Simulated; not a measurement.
**Single-point calculation, with input and output: Ta$_{4}$N$_{5}$**

- system: Ta$_{4}$N$_{5}$ (I4/m, 9 atoms in the cell)
- method: DFT LDA, scalar-relativistic, plane waves, PAW, spin-polarised

The structure derives from a Materials Project entry. Figures and captions count atoms from 1; the log counts them from 0 in places.

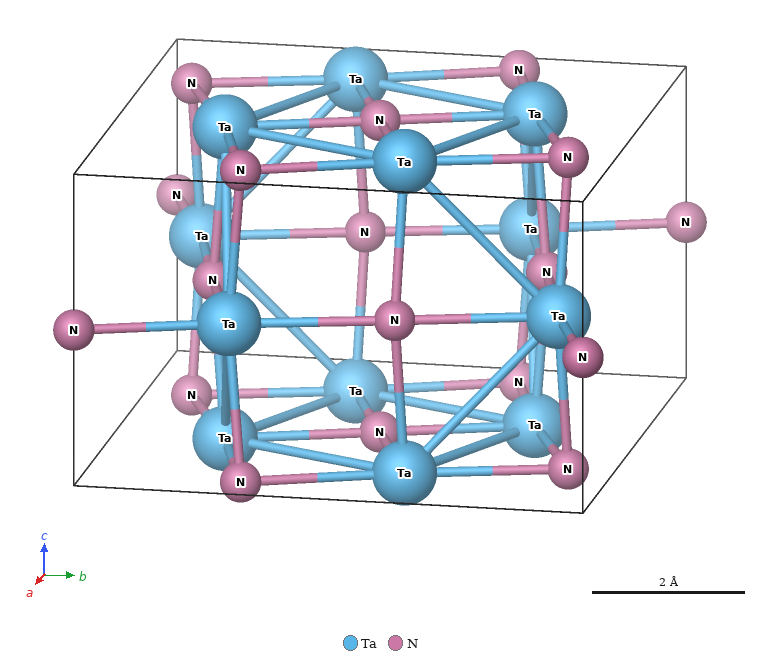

**Figure 1.** The structure (ball-and-stick view of the cell 2 times as large as that of the calculation, set on its symmetry axes, seen slightly off an axis). An atom can appear more than once, as a periodic image.

The input:
```yaml
crystal:
  lattice:
    - [-3.4362702628, 3.4362702628, 2.1374763015]
    - [3.4362702628, -3.4362702628, 2.1374763015]
    - [3.4362702628, 3.4362702628, -2.1374763015]
  atoms:
    - { symbol: Ta, position: [0.78282472, 0.60542174, 0.38824646], spin: 1.0 }
    - { symbol: Ta, position: [0.39457826, 0.78282472, 0.17740297], spin: 1.0 }
    - { symbol: Ta, position: [0.60542175, 0.21717528, 0.82259703], spin: 1.0 }
    - { symbol: Ta, position: [0.21717528, 0.39457825, 0.61175354], spin: 1.0 }
    - { symbol: "N", position: [0.5, 0.5, 0.0] }
    - { symbol: "N", position: [0.90846657, 0.30903948, 0.21750605] }
    - { symbol: "N", position: [0.69096052, 0.90846657, 0.59942709] }
    - { symbol: "N", position: [0.30903948, 0.09153343, 0.40057291] }
    - { symbol: "N", position: [0.09153343, 0.69096052, 0.78249395] }
basis:
  ecutwfc: 420
kpoints:
  mp_grid: { grid: [6, 6, 6] }
hamiltonian:
  xc: lda
scf:
  occupations: { method: gaussian, width: 0.1 }
  lower_state_search: "off"
output:
  forces: true
  stress: true
  eigenvalues: true
  populations: true
magnetization:
  spin_polarized: true
```

Hardware: 4 threads of Intel Xeon @ 2.50GHz (Skylake/Cascade Lake), 189 GiB of memory available, shared host.

Launch command:
```bash
dft run input.yaml --threads 4 --pin off --max-ram 12288MiB --backend cpu --events-out ev --progress --plain --runs-dir out
```

What the program printed:
```
Engine: dft, x86_64-unknown-linux-gnu
Pseudopotentials: kind: paw
Pseudopotential: Ta, paw, valence charge 13, recommended cutoff 420 eV (normal), Ta.paw
Pseudopotential: N, paw, valence charge 5, recommended cutoff 420 eV (normal), N.paw
Functional definition: SPW92
  exchange = slater_x
  correlation = pw_c
Crystal: 9 atoms, lattice volume = 100.957 Å³
Basis set: ecut = 420 eV, 1987 PW (Γ)
Bands: 50, of which v1, the nominal top of the filled ones, is band 39 counted from 1 (38 counted from 0)
Symmetry: 8 space group operations
Space group: I4/m (ITA 87), of the structure as read, at distance tolerance 4.7e-5 Å
Magnetic group: BNS 87.75 (UNI 735), of the structure as read, at distance tolerance 4.7e-5 Å
k-points: 36 of 216
Non-local potential: Ta, projectors of the file, l = 0: 3, l = 1: 2, l = 2: 2, l = 3: 1
Non-local potential: N, projectors of the file, l = 0: 2, l = 1: 2, l = 2: 1
PAW form: soft (Blöchl's): semilocal exchange-correlation on the pseudo side does not see the compensation charge
PAW frozen core: Ta, regenerated for the run's functional, and the local potential with it (the file was generated under x = pbe(κ = 0.804, μ = 0.2195149727645171), c = pbe(β = 0.06672455060314922))
PAW frozen core: N, regenerated for the run's functional, and the local potential with it (the file was generated under x = pbe(κ = 0.804, μ = 0.2195149727645171), c = pbe(β = 0.06672455060314922))
PAW one-centre angular grid: Ta, 590 points (default); XC on 64 Gauss nodes
PAW one-centre angular grid: N, 110 points (default); XC on 64 Gauss nodes
Initial density: superposition of atomic densities (chi_scale 0.1, normalization cell, long waves kept (reshape's long-wave potential 0.01 eV rms))
Starting moments: Σ|m| = 4 μB on 4 of 9 sites
Initial wavefunctions: pseudopotential atomic-orbital guess
Functional: x = slater, c = lda
SCF iter   1: F=—  HF=-40612.216781 eV  |F-HF|=—  |Δ(HF+E_count)|=         —  Δρ=5.10e-2 (↑5.10e-2 ↓4.87e-2)  dr2=4.73e0  dr2_m=1.30e0  M=0.289 μB ∫|m|=0.509 μB  β_m=0.30  ethr=3.10e-3  ⟨swp⟩=6.1  Hψ=14158  notcnv=0
preconditioner: auto → Kerker (q_TF=auto, 2.608 Å⁻¹)  [metal: Δε(μ)=0.021 eV  Ē_g=10.327 eV  σ=0.100 eV  W_gap=0.12  n_scr=36 (ndim 8)  ℏωp=24.8 eV  f_vac=0.000  D(μ)=1.80/eV (n_scr^D=12)]
spin=Collinear: Kerker preconditioning applied to the charge; magnetization (m = ρ↑ − ρ↓) channel mixes plain (no charge-response kernel on spin).
SCF iter   2: F=—  HF=-40611.638868 eV  |F-HF|=—  |Δ(HF+E_count)|=   5.78e-1  Δρ=3.42e-2 (↑3.32e-2 ↓3.42e-2)  dr2=1.62e0  dr2_m=6.64e-1  M=0.216 μB ∫|m|=0.403 μB  β_m=0.30  ethr=3.10e-3  ⟨swp⟩=2.4  Hψ=5870  notcnv=0  defer=295
SCF iter   3: F=—  HF=-40611.445932 eV  |F-HF|=—  |Δ(HF+E_count)|=   1.93e-1  Δρ=2.45e-2 (↑2.01e-2 ↓2.45e-2)  dr2=4.63e-1  dr2_m=3.38e-1  M=0.175 μB ∫|m|=0.326 μB  β_m=0.30  ethr=2.10e-3  ⟨swp⟩=2.0  Hψ=5413  notcnv=0  defer=315
SCF iter   4: F=—  HF=-40611.373484 eV  |F-HF|=—  |Δ(HF+E_count)|=   7.24e-2  Δρ=1.41e-2 (↑1.41e-2 ↓1.40e-2)  dr2=5.39e-2  dr2_m=1.73e-1  M=0.143 μB ∫|m|=0.258 μB  β_m=0.30  ethr=6.02e-4  ⟨swp⟩=2.3  Hψ=5878  notcnv=0  defer=306
SCF iter   5: F=—  HF=-40611.397719 eV  |F-HF|=—  |Δ(HF+E_count)|=   2.42e-2  Δρ=1.03e-2 (↑1.02e-2 ↓1.03e-2)  dr2=3.55e-2  dr2_m=9.03e-2  M=0.111 μB ∫|m|=0.203 μB  β_m=0.30  ethr=6.99e-5  ⟨swp⟩=1.5  Hψ=4059  notcnv=0  defer=306
SCF iter   6: F=—  HF=-40611.406835 eV  |F-HF|=—  |Δ(HF+E_count)|=   9.12e-3  Δρ=7.31e-3 (↑7.31e-3 ↓7.09e-3)  dr2=2.89e-3  dr2_m=4.72e-2  M=0.085 μB ∫|m|=0.159 μB  β_m=0.30  ethr=4.61e-5  ⟨swp⟩=2.0  Hψ=4756  notcnv=0  defer=306
SCF iter   7: F=—  HF=-40611.415371 eV  |F-HF|=—  |Δ(HF+E_count)|=   8.54e-3  Δρ=5.29e-3 (↑5.29e-3 ↓5.16e-3)  dr2=1.33e-3  dr2_m=2.49e-2  M=0.065 μB ∫|m|=0.125 μB  β_m=0.30  ethr=3.75e-6  ⟨swp⟩=1.9  Hψ=4185  notcnv=0  defer=306
Mixer restart at iter 7: flushing history
spin-set hold released at iteration 7 (site moments contracting): the magnetisation degrees of freedom join the quasi-Newton model from the next iteration; the mixer history was flushed
SCF iter   8: F=—  HF=-40611.420041 eV  |F-HF|=—  |Δ(HF+E_count)|=   4.67e-3  Δρ=3.84e-3 (↑3.84e-3 ↓3.78e-3)  dr2=8.91e-4  dr2_m=1.32e-2  M=0.049 μB ∫|m|=0.098 μB  β_m=0.65  ethr=1.72e-6  ⟨swp⟩=2.1  Hψ=4257  notcnv=0  defer=306
SCF iter   9: F=—  HF=-40611.425848 eV  |F-HF|=—  |Δ(HF+E_count)|=   5.81e-3  Δρ=2.86e-4 (↑2.86e-4 ↓2.66e-4)  dr2=1.22e-4  dr2_m=5.92e-5  M=0.003 μB ∫|m|=0.014 μB  β_m=0.82  ethr=1.16e-6  ⟨swp⟩=2.3  Hψ=6164  notcnv=0  defer=306
SCF iter  10: F=—  HF=-40611.425902 eV  |F-HF|=—  |Δ(HF+E_count)|=   5.44e-5  Δρ=1.10e-4 (↑9.97e-5 ↓1.10e-4)  dr2=4.14e-5  dr2_m=5.53e-6  M=0.001 μB ∫|m|=0.004 μB  β_m=0.91  ethr=1.59e-7  ⟨swp⟩=2.0  Hψ=4770  notcnv=0  defer=306
SCF iter  11: F=—  HF=-40611.425909 eV  |F-HF|=—  |Δ(HF+E_count)|=   6.46e-6  Δρ=5.34e-5 (↑5.34e-5 ↓5.30e-5)  dr2=1.92e-5  dr2_m=4.85e-8  M=-0.000 μB ∫|m|=0.000 μB  β_m=0.83  ethr=5.38e-8  ⟨swp⟩=2.0  Hψ=4962  notcnv=0  defer=306
SCF iter  12: F=—  HF=-40611.425906 eV  |F-HF|=—  |Δ(HF+E_count)|=   2.67e-6  Δρ=2.36e-5 (↑2.36e-5 ↓2.10e-5)  dr2=2.83e-6  dr2_m=2.27e-7  M=-0.000 μB ∫|m|=0.001 μB  β_m=0.92  ethr=2.49e-8  ⟨swp⟩=2.0  Hψ=4698  notcnv=0  defer=306
iter 13 did not close the SCF: its close was put off for a magnetic moment that had not settled (scf_convergence_deferred on its scf_iter line)
SCF iter  13: F=-40611.425906 eV  HF=-40611.425906 eV  |F-HF|=6.00e-8  |Δ(HF+E_count)|=   2.51e-7  Δρ=5.60e-6 (↑5.60e-6 ↓3.50e-6)  dr2=9.93e-8  dr2_m=7.74e-9  M=0.000 μB ∫|m|=0.000 μB  β_m=0.96  ethr=1.30e-10  ⟨swp⟩=11.5  Hψ=17842  notcnv=0
iter 14 did not close the SCF: its close was put off for a magnetic moment that had not settled (scf_convergence_deferred on its scf_iter line)
SCF iter  14: F=-40611.425906 eV  HF=-40611.425906 eV  |F-HF|=2.93e-8  |Δ(HF+E_count)|=   1.13e-8  Δρ=3.12e-6 (↑2.71e-6 ↓3.12e-6)  dr2=3.41e-8  dr2_m=3.61e-10  M=0.000 μB ∫|m|=0.000 μB  β_m=0.82  ethr=1.29e-10  ⟨swp⟩=2.9  Hψ=10982  notcnv=0
SCF iter  15: F=-40611.425906 eV  HF=-40611.425906 eV  |F-HF|=4.66e-10  |Δ(HF+E_count)|=   7.69e-9  Δρ=4.90e-7 (↑3.81e-7 ↓4.90e-7)  dr2=9.09e-10  dr2_m=4.70e-11  M=0.000 μB ∫|m|=0.000 μB  ethr=4.43e-11  ⟨swp⟩=2.0  Hψ=9786  notcnv=0
WARN: the starting moments were not kept: the SCF closed with an absolute magnetisation of 1.1e-5 μB, where they sum to 4 μB in size (4 sites). That is at most 0.1 of that sum. Measured as dr2_m measures the in/out step, that magnetisation stands 7.0e-12 eV from none, at or under the dr2_threshold of 1.0e-7 eV: it is no larger than a step whose dr2_m would equal this threshold. The system may hold no moment; this SCF shows only that its start led to no more than that. To try another start: raise the starting moments (crystal.atoms[].spin, magnetization.per_species, magnetization.initial_magnetization, or on a non-collinear deck that types none of these the spinor_matrix: blocks that start its atoms; where the total moment is fixed, keep their sum and leave initial_magnetization as it is; typed ones take the place of any that the run laid by itself, positive ones on a crystal's lanthanoids without a Hubbard term where scf.initial_density.shell_occupations: [] is typed) or, if the notice of its spin-set hold's release reads "site moments contracting" or "site moments show no strong build", lengthen the hold (scf.mixing.spin_hold: { on: { confirm: 4 } }). Each may lead to a state that holds a moment. A second SCF, from the converged charge density, with the starting moments and any scf.initial_density.shell_occupations laid on it anew, would have followed, and was not run: the deck does not ask for one (magnetization.retry_lost_moments is false, the default). To let it run, set magnetization.retry_lost_moments: true and run the deck again, where that key's refused combinations let it; where memory then withholds it, that run's warning says so.
SCF 1 converged in 15 iterations: F = -40611.425906 eV  dr2 = 9.09e-10
  greatest PAW one-centre occupation: 1.000 electrons in one spin orbital (limit 2), on the Ta atom at site 2 (counted from 0), in its partial waves of l = 0
```

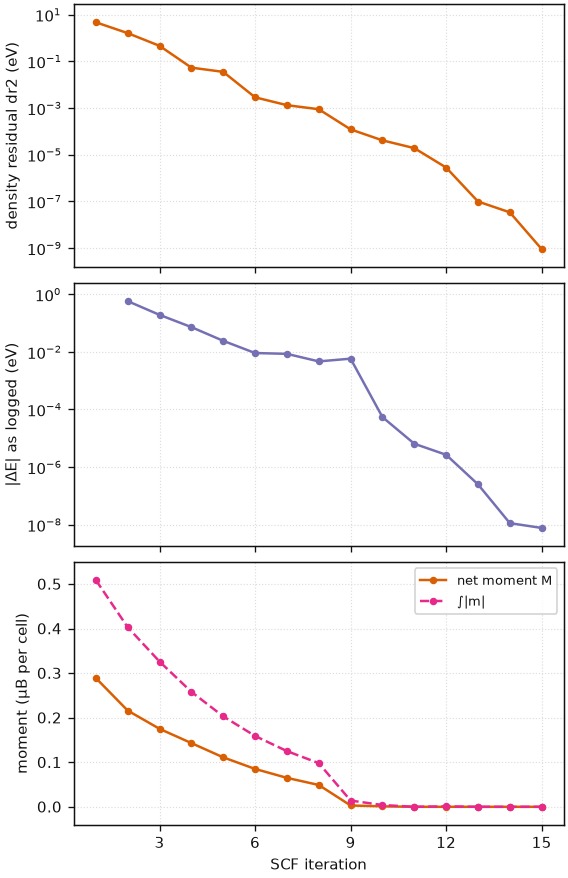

**Figure 2.** Convergence of the self-consistent field: density residual dr2, size of the energy change and magnetic moment against the SCF iteration. The residual falls at every step. The net moment goes from 0.3 to 0.0 μB per cell, and ∫|m| falls to zero.

```
SCF converged after 15 iterations
Magnetization: 0.0000 μB (38.5000 up, 38.5000 down)
Absolute magnetization: 0.0000 μB (∫|ρ↑−ρ↓|, with the PAW one-centre terms)
Spin contamination: 0.0000 ħ² per cell (⟨S²⟩ above its minimum at these occupations)
Per-site moments (μB) at R_I (Å): [(6.202273475674373e-7, 0.855675207006492), (6.202273474546689e-7, 0.8556752070064918), (6.202273474354435e-7, 0.8556752070064921), (6.202273475485184e-7, 0.8556752070064918), (-7.659913185580167e-7, 0.8556752070064918), (-6.422002095693215e-7, 0.8857109490680667), (-6.422002095802245e-7, 0.8857109490680665), (-6.422002095924991e-7, 0.8857109490680667), (-6.422002095345655e-7, 0.8857109490680665)]
Free energy (F): -40611.425906 eV
Harris-Foulkes:  -40611.425906 eV  (|F-HF|=4.66e-10)
Internal energy: -40611.414441 eV  (E = F + TS)
E sigma→0 (E₀):  -40611.420174 eV
Entropy (-TS):   -0.011464 eV (-1.274 meV/atom)
Fermi energy:    17.645612 eV
--- Per-component energies (eV) ---
  E_band       = -380.462822
  E_kinetic    = 2121.236661
  E_local      = -3282.734795  (includes V_loc(G=0)·N_el)
  E_nonlocal   = 314.415161
  E_hartree    = 1120.257467
  E_xc         = -1167.473324
  E_vxc        = -1199.786469  (∫ρ·V_xc dr)
  E_paw        = -33186.760530  (= ΣΔE_a)
  E_vpaw       = -574.108901  (= ΣTr[D̂ρ^β])
  E_aug_tail   = 0.001097  (compensation charges beyond the density's cutoff)
  E_ewald      = -6531.792010
  E_core_change = 1.435831  (= ΣΔE_core)
  E_smearing   = -0.011464  (= −TS)
  E_closure    = -0.000000  (closes the sum)
  Σ components = -40611.425906   (vs F -40611.425906, Δ=0.00e0)
--- Forces (eV/Å), atoms counted from 1 ---
  atom   1  Ta    -0.10870701     0.18072988     0.00000000
  atom   2  Ta     0.18072988     0.10870701     0.00000000
  atom   3  Ta    -0.18072988    -0.10870701     0.00000000
  atom   4  Ta     0.10870701    -0.18072988     0.00000000
  atom   5  N     -0.00000000    -0.00000000    -0.00000000
  atom   6  N      0.09923829    -0.12279410    -0.00000000
  atom   7  N     -0.12279410    -0.09923829     0.00000000
  atom   8  N      0.12279410     0.09923829     0.00000000
  atom   9  N     -0.09923829     0.12279410    -0.00000000
  max |Σ_I F_I| component: 1.39e-17 eV/Å
--- Stress (GPa, compression-positive) ---
      -11.707029      -0.000000       0.000000
        0.000000     -11.707029       0.000000
        0.000000       0.000000     -10.124187
  P = ⅓ Tr σ = -11.1794 GPa (-111.794 kbar)
--- Band table (eV; the first three rows and the last of 72) ---
  k-point 0 ↑: bands = ["-51.4425", "-51.3738", "-51.3680", "-51.3680", "-18.3269", "-18.3078", "-18.1842", "-18.1842", "-18.1727", "-18.1727", "-17.9861", "-17.8561", "-17.8207", "-17.7817", "-17.6543", "-17.6543", "0.1560", "2.0263", "2.0263", "2.4614", "2.6663", "10.4904", "10.4904", "10.9580", "11.1076", "11.4438", "12.0196", "12.0196", "12.1780", "12.2228", "12.7924", "12.7924", "13.3393", "15.0817", "15.1944", "15.1944", "16.3754", "16.3754", "16.7074", "18.2621", "18.7227", "18.7227", "18.7259", "19.1271", "19.1271", "19.4366", "20.1133", "21.2036", "21.5849", "21.6449"]
  k-point 1 ↑: bands = ["-51.4387", "-51.3824", "-51.3678", "-51.3635", "-18.3445", "-18.2786", "-18.2169", "-18.1925", "-18.1741", "-18.1424", "-17.9582", "-17.8364", "-17.8238", "-17.7879", "-17.6940", "-17.6542", "0.3185", "1.8779", "2.0213", "2.3787", "2.7090", "10.2723", "10.3309", "11.1717", "11.2867", "11.4246", "11.9851", "12.2122", "12.3466", "12.5932", "12.7477", "12.9205", "13.1227", "14.4360", "14.8407", "15.0154", "16.1176", "16.3180", "17.0421", "17.8952", "18.6307", "18.8492", "18.8720", "19.1636", "19.6870", "19.8472", "20.5221", "21.4689", "21.4845", "21.5704"]
  k-point 2 ↑: bands = ["-51.4281", "-51.3969", "-51.3672", "-51.3603", "-18.3632", "-18.2808", "-18.2230", "-18.1872", "-18.1769", "-18.0796", "-17.9047", "-17.8340", "-17.8207", "-17.8071", "-17.7768", "-17.6533", "0.7423", "1.6537", "1.9745", "2.1586", "2.6936", "10.1874", "10.3039", "11.2922", "11.3227", "11.9312", "12.0585", "12.2585", "12.2790", "12.6344", "12.7424", "12.9804", "13.2864", "13.8236", "14.4300", "14.8035", "15.3647", "16.1673", "17.1890", "18.0399", "18.5918", "18.8206", "19.1578", "19.4132", "20.2655", "20.3546", "20.9765", "21.1871", "21.4208", "21.4725"]
  k-point 35 ↓: bands = ["-51.4041", "-51.4041", "-51.3775", "-51.3668", "-18.3528", "-18.3436", "-18.2012", "-18.1174", "-18.1174", "-18.0133", "-17.9203", "-17.9203", "-17.8716", "-17.8716", "-17.7587", "-17.6227", "1.5620", "1.6968", "1.6968", "1.8543", "2.3920", "10.3461", "10.3461", "10.7360", "10.7373", "11.7399", "12.8830", "12.8830", "12.9229", "12.9398", "12.9963", "12.9963", "13.0082", "13.8660", "14.2411", "14.2411", "14.5606", "15.8097", "16.0424", "17.1956", "17.1956", "20.1100", "20.3898", "20.3898", "20.9224", "20.9521", "20.9521", "21.1053", "21.7499", "21.7530"]
--- Löwdin populations: 9 sites ---
  site symbol       q [e]    m [muB]
     0     Ta     12.0488     0.0000
     1     Ta     12.0488     0.0000
     2     Ta     12.0488     0.0000
     3     Ta     12.0488     0.0000
     4      N      5.6250    -0.0000
     5      N      5.7170    -0.0000
     6      N      5.7170    -0.0000
     7      N      5.7170    -0.0000
     8      N      5.7170    -0.0000
  spilling = 0.004048 (of n_electrons = 77.000000)
```

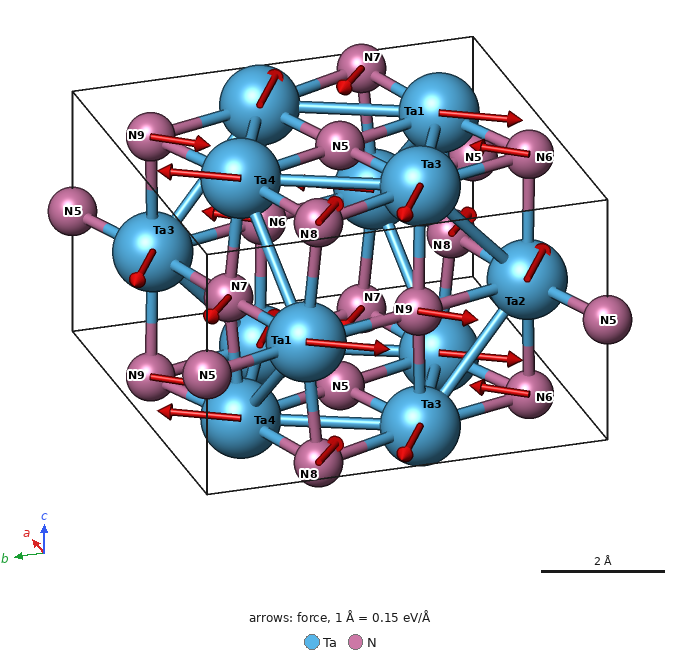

**Figure 3.** Forces on the atoms as red arrows (ball-and-stick view of the cell 2 times as large as that of the calculation, set on its symmetry axes, seen at an oblique angle; atoms are numbered from 1 in the order of the input). The largest act on all 4 Ta atoms (0.21 eV/Å); N6, N7, N8, N9 (0.16 eV/Å). The geometry is not a stationary point of this energy.

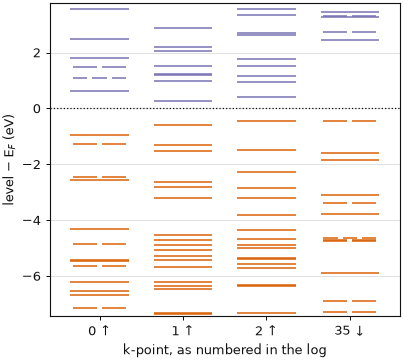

**Figure 4.** Kohn–Sham levels near the Fermi level (dotted) at the few k-points that the log prints; levels within 0.02 eV of each other stand side by side. The system is metallic on the full mesh.

Key numbers:

```tsv
quantity	value
outcome	converged
space group (tolerance 0.01 Å)	I4/m (87)
electrons treated	77
free energy	−40611.4259 eV
Fermi energy	17.646 eV
gap on the k-point mesh	none (metallic)
net moment of the cell	0.00 μB
integrated absolute moment	0.00 μB
pressure	−11.18 GPa
largest force (length of the vector)	0.211 eV/Å
wall time	23 s (CPU time 80 s)
peak memory	0.62 GiB
```

Notes:

Warnings of the run: some starting moments were not kept. Spin–orbit coupling is left out, which matters for Ta. The cell is under a tension of 11.2 GPa at this level, so it is not at its equilibrium volume.
